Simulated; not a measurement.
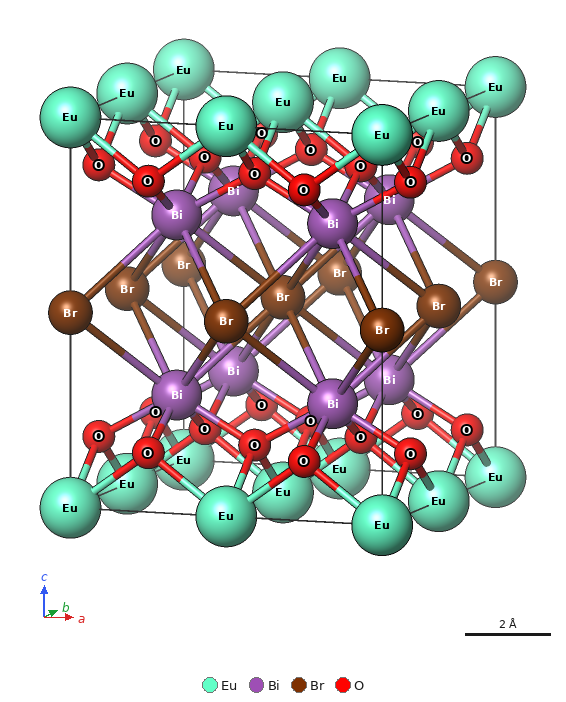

Fig. 1: The input geometry (ball-and-stick view of the cell of the calculation, seen slightly off an axis). An atom can appear more than once, as a periodic image.

# Single-point calculation of EuBi₂BrO₄ (part 1 of 2)

The run: single-point calculation of EuBi₂BrO₄ (P4/mmm, 32 atoms in the cell). Method and program: DFT PBE+U, scalar-relativistic, plane waves, PAW, Ueff = 5 eV on Eu f, spin-polarised.

The structure derives from an entry of the Crystallography Open Database. It belongs to a series of runs on one base structure; here: all 4 sites taken by Eu. Figures and captions count atoms from 1; the log counts them from 0 in places.

## Input
```yaml
crystal:
  lattice:
    - [7.8947381232, 0.0, 0.0]
    - [0.0, 7.8947381232, 0.0]
    - [0.0, 0.0, 9.4023436293]
  atoms:
    - { symbol: Eu, position: [0.5, 0.5, 0.0], spin: 6.54 }
    - { symbol: Eu, position: [0.5, 0.0, 0.0], spin: 6.54 }
    - { symbol: Eu, position: [0.0, 0.5, 0.0], spin: 6.54 }
    - { symbol: Eu, position: [0.0, 0.0, 0.0], spin: 6.54 }
    - { symbol: Bi, position: [0.25, 0.25, 0.7307557222] }
    - { symbol: Bi, position: [0.25, 0.75, 0.7307557222] }
    - { symbol: Bi, position: [0.75, 0.25, 0.7307557222] }
    - { symbol: Bi, position: [0.75, 0.75, 0.7307557222] }
    - { symbol: Bi, position: [0.25, 0.25, 0.2692442778] }
    - { symbol: Bi, position: [0.25, 0.75, 0.2692442778] }
    - { symbol: Bi, position: [0.75, 0.25, 0.2692442778] }
    - { symbol: Bi, position: [0.75, 0.75, 0.2692442778] }
    - { symbol: Br, position: [0.5, 0.0, 0.5] }
    - { symbol: Br, position: [0.5, 0.5, 0.5] }
    - { symbol: Br, position: [0.0, 0.0, 0.5] }
    - { symbol: Br, position: [0.0, 0.5, 0.5] }
    - { symbol: O, position: [0.25, 0.5, 0.8479297828] }
    - { symbol: O, position: [0.25, 0.0, 0.8479297828] }
    - { symbol: O, position: [0.75, 0.5, 0.8479297828] }
    - { symbol: O, position: [0.75, 0.0, 0.8479297828] }
    - { symbol: O, position: [0.5, 0.25, 0.8479297828] }
    - { symbol: O, position: [0.5, 0.75, 0.8479297828] }
    - { symbol: O, position: [0.0, 0.25, 0.8479297828] }
    - { symbol: O, position: [0.0, 0.75, 0.8479297828] }
    - { symbol: O, position: [0.25, 0.0, 0.1520702172] }
    - { symbol: O, position: [0.25, 0.5, 0.1520702172] }
    - { symbol: O, position: [0.75, 0.0, 0.1520702172] }
    - { symbol: O, position: [0.75, 0.5, 0.1520702172] }
    - { symbol: O, position: [0.5, 0.25, 0.1520702172] }
    - { symbol: O, position: [0.5, 0.75, 0.1520702172] }
    - { symbol: O, position: [0.0, 0.25, 0.1520702172] }
    - { symbol: O, position: [0.0, 0.75, 0.1520702172] }
basis:
  ecutwfc: 420
kpoints:
  mp_grid: { grid: [2, 2, 2] }
hamiltonian:
  xc: pbe
  hubbard: { sites: [{ species: Eu, l: f, u_eff: 5.0 }] }
scf:
  occupations: { method: gaussian, width: 0.02 }
  lower_state_search: "off"
output:
  forces: true
  stress: true
  eigenvalues: true
  populations: true
  hubbard: { sites: [{ species: Eu, l: f }] }
magnetization:
  spin_polarized: true
checkpoint:
  read: start.run
  write: ck
  compress: false
  write_wavefunctions: false
  write_every: 100000
```

Run on 8 threads of Arm Neoverse V2, 24 GiB of memory available, shared host.

Command:
```bash
dft run input.yaml --threads 8 --pin off --max-ram 14336MiB --backend cpu --events-out ev --progress --plain --runs-dir out
```

## What the program printed
```
Eu: projections on atomic orbitals take those of the free atom [Kr 4d10] 4f7 5s2 5p6 5d0 6s2, of charge +0.00 (hamiltonian.pseudopotentials.projection_atoms); the dataset's partial waves leave at most 1.0e-3 of an orbital's norm unspanned inside its sphere
Bi: projections on atomic orbitals take those of the free atom [Xe 4f14] 5d10 6s2 6p3, of charge +0.00 (hamiltonian.pseudopotentials.projection_atoms); the dataset's partial waves leave at most 4.7e-5 of an orbital's norm unspanned inside its sphere
Br: projections on atomic orbitals take those of the free atom [Ar 3d10] 4s2 4p5, of charge +0.00 (hamiltonian.pseudopotentials.projection_atoms); the dataset's partial waves leave at most 2.8e-6 of an orbital's norm unspanned inside its sphere
O: projections on atomic orbitals take those of the free atom [He] 2s2 2p4, of charge +0.00 (hamiltonian.pseudopotentials.projection_atoms); the dataset's partial waves leave at most 1.9e-8 of an orbital's norm unspanned inside its sphere
Engine: dft, aarch64-unknown-linux-gnu
Pseudopotentials: kind: paw
Pseudopotential: Eu, paw, valence charge 17, recommended cutoff 420 eV (normal), Eu.paw
Pseudopotential: Bi, paw, valence charge 15, recommended cutoff 420 eV (normal), Bi.paw
Pseudopotential: Br, paw, valence charge 7, recommended cutoff 420 eV (normal), Br.paw
Pseudopotential: O, paw, valence charge 6, recommended cutoff 420 eV (normal), O.paw
Functional definition: PBE
  parameter kappa = 0.804
  parameter beta = 0.06672455060314922
  exchange = pbe_x(kappa = kappa, mu = beta*pi^2/3)
  correlation = pbe_c(beta = beta)
Crystal: 32 atoms, lattice volume = 586.019 Å³
Basis set: ecut = 420 eV, 11455 PW (Γ), exchange–correlation on 108×108×128 points (8 copies of the dense FFT grid, shifted against one another)
Bands: 203, of which v1, the nominal top of the filled ones, is band 156 counted from 1 (155 counted from 0)
Symmetry: 64 space group operations
Space group: P4/mmm (ITA 123), of the structure as read, at distance tolerance 8.4e-5 Å
Magnetic group: BNS 123.339 (UNI 999), of the structure as read, at distance tolerance 8.4e-5 Å
k-points: 6 of 8
Non-local potential: Eu, projectors of the file, l = 0: 3, l = 1: 2, l = 2: 2, l = 3: 3
Non-local potential: Bi, projectors of the file, l = 0: 2, l = 1: 2, l = 2: 2, l = 3: 2
Non-local potential: Br, projectors of the file, l = 0: 2, l = 1: 2, l = 2: 2
Non-local potential: O, projectors of the file, l = 0: 2, l = 1: 2, l = 2: 1
PAW form: soft (Blöchl's): semilocal exchange-correlation on the pseudo side does not see the compensation charge
PAW one-centre angular grid: Eu, 590 points (default); XC on 64 Gauss nodes
PAW one-centre angular grid: Bi, 590 points (default); XC on 64 Gauss nodes
PAW one-centre angular grid: Br, 110 points (default); XC on 64 Gauss nodes
PAW one-centre angular grid: O, 110 points (default); XC on 64 Gauss nodes
Initial density: read from a saved state, or passed on in memory by an earlier SCF of this step, an earlier step, the calling program or the single point that the run made first
Starting moments: Σ|m| = 26.16 μB on 4 of 32 sites; this step starts from the density that it was given
Initial wavefunctions: pseudopotential atomic-orbital guess
Functional: x = pbe(κ = 0.804, μ = 0.2195149727645171), c = pbe(β = 0.06672455060314922)
iter 1 solved again at ethr=2.89e-5 eV; its pass at ethr=3.10e-3 eV (dr2=9.02e-2 eV) is discarded
SCF iter   1: F=—  HF=-154464.576449 eV  |F-HF|=—  |Δ(HF+E_count)|=         —  Δρ=1.81e-3 (↑1.81e-3 ↓1.49e-3)  dr2=9.00e-2  dr2_m=1.49e-3  M=24.000 μB ∫|m|=25.067 μB  β_m=0.30  ethr=2.89e-5  ⟨swp⟩=3.1  Hψ=14707  notcnv=0
preconditioner: auto → Resta (q_TF=auto, 2.456 Å⁻¹)  ε∞=3.8  [insulator: Δε(μ)=1.179 eV  Ē_g=16.014 eV  σ=0.020 eV  W_gap=1.00  n_scr=138 (ndim 8)  ℏωp=26.7 eV  f_vac=0.022  D(μ)=0.00/eV (n_scr^D=0)  ε∞_Penn≈3.8]
spin=Collinear: Resta preconditioning applied to the charge; magnetization (m = ρ↑ − ρ↓) channel mixes plain (no charge-response kernel on spin).
SCF iter   2: F=—  HF=-154464.563971 eV  |F-HF|=—  |Δ(HF+E_count)|=   1.25e-2  Δρ=1.20e-3 (↑1.20e-3 ↓9.31e-4)  dr2=3.73e-2  dr2_m=6.89e-4  M=24.000 μB ∫|m|=25.075 μB  β_m=0.55  ethr=2.88e-5  ⟨swp⟩=2.1  Hψ=3006  notcnv=0
SCF iter   3: F=—  HF=-154464.560613 eV  |F-HF|=—  |Δ(HF+E_count)|=   3.36e-3  Δρ=3.57e-4 (↑3.19e-4 ↓3.57e-4)  dr2=3.98e-3  dr2_m=4.94e-5  M=24.000 μB ∫|m|=25.055 μB  β_m=0.59  ethr=1.20e-5  ⟨swp⟩=2.2  Hψ=4001  notcnv=0
SCF iter   4: F=—  HF=-154464.561350 eV  |F-HF|=—  |Δ(HF+E_count)|=   7.37e-4  Δρ=3.11e-4 (↑3.11e-4 ↓1.38e-4)  dr2=1.15e-3  dr2_m=8.72e-5  M=24.000 μB ∫|m|=25.033 μB  β_m=0.61  ethr=1.27e-6  ⟨swp⟩=2.0  Hψ=3638  notcnv=0
SCF iter   5: F=—  HF=-154464.561673 eV  |F-HF|=—  |Δ(HF+E_count)|=   3.23e-4  Δρ=9.54e-5 (↑9.19e-5 ↓9.54e-5)  dr2=1.75e-4  dr2_m=6.13e-6  M=24.000 μB ∫|m|=25.034 μB  β_m=0.62  ethr=3.69e-7  ⟨swp⟩=2.0  Hψ=4654  notcnv=0
SCF iter   6: F=—  HF=-154464.561716 eV  |F-HF|=—  |Δ(HF+E_count)|=   4.25e-5  Δρ=3.20e-5 (↑3.06e-5 ↓3.20e-5)  dr2=2.05e-5  dr2_m=6.60e-7  M=24.000 μB ∫|m|=25.029 μB  β_m=0.81  ethr=5.61e-8  ⟨swp⟩=2.1  Hψ=3407  notcnv=0
SCF iter   7: F=—  HF=-154464.562637 eV  |F-HF|=—  |Δ(HF+E_count)|=   9.21e-4  Δρ=6.90e-6 (↑6.90e-6 ↓4.84e-6)  dr2=8.28e-7  dr2_m=3.79e-8  M=24.000 μB ∫|m|=25.027 μB  β_m=0.87  ethr=6.57e-9  ⟨swp⟩=2.4  Hψ=3447  notcnv=0
SCF iter   8: F=-154464.562638 eV  HF=-154464.562638 eV  |F-HF|=6.65e-8  |Δ(HF+E_count)|=   8.91e-7  Δρ=1.42e-6 (↑1.41e-6 ↓1.42e-6)  dr2=4.26e-8  dr2_m=1.17e-9  M=24.000 μB ∫|m|=25.027 μB  ethr=3.21e-11  ⟨swp⟩=6.0  Hψ=11710  notcnv=0
SCF 1 converged in 8 iterations: F = -154464.562638 eV  dr2 = 4.26e-8
  greatest PAW one-centre occupation: 0.999 electrons in one spin orbital (limit 2), on the Eu atom at site 3 (counted from 0), in its partial waves of l = 0
SCF converged after 8 iterations
Magnetization: 24.0000 μB (168.0000 up, 144.0000 down)
Absolute magnetization: 25.0276 μB (∫|ρ↑−ρ↓|, with the PAW one-centre terms)
Spin contamination: 0.1509 ħ² per cell (⟨S²⟩ above its minimum at these occupations)
Per-site moments (μB) at R_I (Å): [(5.9486835169547385, 1.005333307455906), (5.9486835169547385, 1.005333307455906), (5.9486835169547385, 1.005333307455906), (5.9486835169547385, 1.005333307455906), (0.00018073413463525655, 0.9323957575942349), (0.00018073413463533426, 0.9323957575942349), (0.00018073413463525764, 0.9323957575942349), (0.00018073413463548057, 0.9323957575942349), (0.00018073413463525146, 0.9323957575942349), (0.00018073413463538714, 0.9323957575942349), (0.00018073413463521996, 0.9323957575942349), (0.00018073413463534773, 0.9323957575942349), (-0.0028440979936216327, 1.4583038309146616), (-0.0028440979936216098, 1.4583038309146616), (-0.002844097993621476, 1.4583038309146616), (-0.0028440979936214536, 1.4583038309146616), (-0.02888083428952805, 0.9323957575942349), (-0.028880834289528215, 0.9323957575942349), (-0.02888083428952813, 0.9323957575942349), (-0.028880834289528118, 0.9323957575942349), (-0.02888083428952814, 0.9323957575942349), (-0.028880834289528163, 0.9323957575942349), (-0.0288808342895283, 0.9323957575942349), (-0.02888083428952821, 0.9323957575942349), (-0.02888083428952841, 0.9323957575942349), (-0.028880834289528284, 0.9323957575942349), (-0.028880834289528316, 0.9323957575942349), (-0.028880834289528284, 0.9323957575942349), (-0.02888083428952842, 0.9323957575942349), (-0.02888083428952845, 0.9323957575942349), (-0.028880834289528496, 0.9323957575942349), (-0.028880834289528576, 0.9323957575942349)]
Free energy (F): -154464.562638 eV
Harris-Foulkes:  -154464.562638 eV  (|F-HF|=6.65e-8)
Internal energy: -154464.562638 eV  (E = F + TS)
E sigma→0 (E₀):  -154464.562638 eV
Fermi energy:    9.145616 eV
--- Per-component energies (eV) ---
  E_band       = -958.815845
  E_kinetic    = 7220.467672
  E_local      = -32684.991109  (includes V_loc(G=0)·N_el)
  E_nonlocal   = 7280.462639
  E_hartree    = 12453.275571
  E_xc         = -4204.302289
  E_vxc        = -3944.154248  (∫ρ·V_xc dr)
  E_hubbard    = 1.937991  (on-site DFT+U / exact-exchange correction)
  E_vhub       = -57.660911  (the Hubbard potential's part of the band-sum identity)
  E_paw        = -122284.499277  (= ΣΔE_a)
  E_vpaw       = -3679.522193  (= ΣTr[D̂ρ^β])
  E_aug_tail   = 0.035658  (compensation charges beyond the density's cutoff)
  E_ewald      = -22246.949495
  E_smearing   = -0.000000  (= −TS)
  E_closure    = 0.000000  (closes the sum)
  Σ components = -154464.562638   (vs F -154464.562638, Δ=0.00e0)
--- Forces (eV/Å), atoms counted from 1 ---
  atom   1  Eu     0.00000000     0.00000000    -0.00000000
  atom   2  Eu     0.00000000    -0.00000000    -0.00000000
  atom   3  Eu    -0.00000000    -0.00000000     0.00000000
  atom   4  Eu    -0.00000000    -0.00000000     0.00000000
  atom   5  Bi     0.00000000    -0.00000000    -0.01146565
  atom   6  Bi     0.00000000     0.00000000    -0.01146565
  atom   7  Bi     0.00000000     0.00000000    -0.01146565
  atom   8  Bi     0.00000000     0.00000000    -0.01146565
  atom   9  Bi     0.00000000    -0.00000000     0.01146565
  atom  10  Bi     0.00000000    -0.00000000     0.01146565
  atom  11  Bi    -0.00000000    -0.00000000     0.01146565
  atom  12  Bi     0.00000000    -0.00000000     0.01146565
  atom  13  Br    -0.00000000     0.00000000     0.00000000
  atom  14  Br    -0.00000000     0.00000000     0.00000000
  atom  15  Br    -0.00000000     0.00000000    -0.00000000
  atom  16  Br    -0.00000000     0.00000000     0.00000000
  atom  17  O      0.00000000     0.00000000     0.00816031
  atom  18  O      0.00000000     0.00000000     0.00816031
  atom  19  O      0.00000000    -0.00000000     0.00816031
  atom  20  O      0.00000000    -0.00000000     0.00816031
  atom  21  O      0.00000000    -0.00000000     0.00816031
  atom  22  O      0.00000000    -0.00000000     0.00816031
  atom  23  O      0.00000000    -0.00000000     0.00816031
  atom  24  O      0.00000000    -0.00000000     0.00816031
  atom  25  O      0.00000000    -0.00000000    -0.00816031
  atom  26  O      0.00000000    -0.00000000    -0.00816031
  atom  27  O      0.00000000    -0.00000000    -0.00816031
  atom  28  O      0.00000000     0.00000000    -0.00816031
  atom  29  O      0.00000000    -0.00000000    -0.00816031
  atom  30  O      0.00000000    -0.00000000    -0.00816031
  atom  31  O      0.00000000    -0.00000000    -0.00816031
  atom  32  O      0.00000000    -0.00000000    -0.00816031
  max |Σ_I F_I| component: 1.91e-17 eV/Å
--- Stress (GPa, compression-positive) ---
        0.015821      -0.000000      -0.000000
       -0.000000       0.015821       0.000000
        0.000000       0.000000       0.081466
  P = ⅓ Tr σ = 0.0377 GPa (0.377 kbar)
--- Band table (eV; the first three rows and the last of 12) ---
  k-point 0 ↑: bands = ["-32.1232", "-32.1113", "-32.1113", "-32.0997", "-13.5758", "-13.5726", "-13.5473", "-13.5473", "-13.5391", "-13.5391", "-13.5316", "-13.5316", "-13.5250", "-13.5250", "-13.5085", "-13.5085", "-13.5002", "-13.5002", "-13.4550", "-13.4489", "-13.4372", "-13.4372", "-13.4340", "-13.4340", "-13.4339", "-13.4339", "-13.4321", "-13.4321", "-13.4177", "-13.4141", "-13.4141", "-13.4103", "-13.4053", "-13.4053", "-13.3844", "-13.3826", "-13.3675", "-13.3675", "-13.3665", "-13.3665",
      "-13.3639", "-13.3638", "-13.3531", "-13.3530", "-11.3060", "-11.2898", "-11.2898", "-11.1900", "-11.1900", "-10.8371", "-10.8371", "-10.5390", "-10.5148", "-10.5148", "-10.4940", "-10.4940", "-9.2128", "-8.2503", "-8.2503", "-8.0191", "-8.0158", "-8.0158", "-7.8588", "-7.8588", "-7.4855", "-7.4855", "-7.3189", "-7.3189", "-7.3099", "-7.1532", "-7.1532", "-7.0364", "-5.0458", "-4.8063", "-4.8063", "-4.6501", "-1.7368", "-1.5887", "-0.5312", "-0.5312",
      "-0.3046", "-0.3046", "0.2726", "0.3251", "4.3189", "4.3189", "4.4015", "4.4015", "4.4622", "4.4622", "4.4857", "4.4857", "4.5360", "4.5360", "4.5939", "4.6508", "4.6508", "4.6790", "4.6871", "4.6871", "4.8121", "4.8121", "4.8244", "4.8244", "4.8912", "4.8912", "4.9312", "4.9312", "4.9828", "4.9995", "4.9995", "5.0048", "5.0149", "5.0562", "5.0562", "5.1582", "5.1582", "5.2338", "5.2338", "5.3138",
      "5.3934", "5.3934", "5.4304", "5.4304", "5.6257", "5.6257", "5.9897", "5.9907", "5.9907", "6.0278", "6.0466", "6.0466", "6.0992", "6.0992", "6.1510", "6.3789", "6.3789", "6.5579", "6.6320", "6.6320", "6.7727", "6.7727", "6.9610", "7.2994", "7.3255", "7.3255", "7.3539", "7.3539", "7.4949", "7.4949", "7.5031", "7.5573", "7.5573", "7.5966", "7.5966", "7.7416", "7.8132", "7.8519", "7.8798", "7.8798",
      "7.9915", "8.0648", "8.0648", "8.1038", "8.1038", "8.2941", "8.3352", "8.3352", "9.8080", "9.8080", "9.8725", "9.8800", "10.1300", "11.6180", "11.6180", "12.0568", "12.2031", "12.2031", "12.3504", "13.2847", "13.2847", "13.4772", "13.4772", "13.4845", "13.4845", "13.5093", "13.5093", "13.8909", "13.9022", "13.9022", "14.0142", "14.0142", "14.1551", "14.3835", "14.3835", "14.5285", "14.6813", "14.6813", "14.7987", "14.7987",
      "14.8191", "14.9958", "14.9958"]
```

The PBE+U single point behind this (32 atoms in its input) took 19 s of wall time on 8 threads of Arm Neoverse V2. The machine was shared, and the program was a development build.
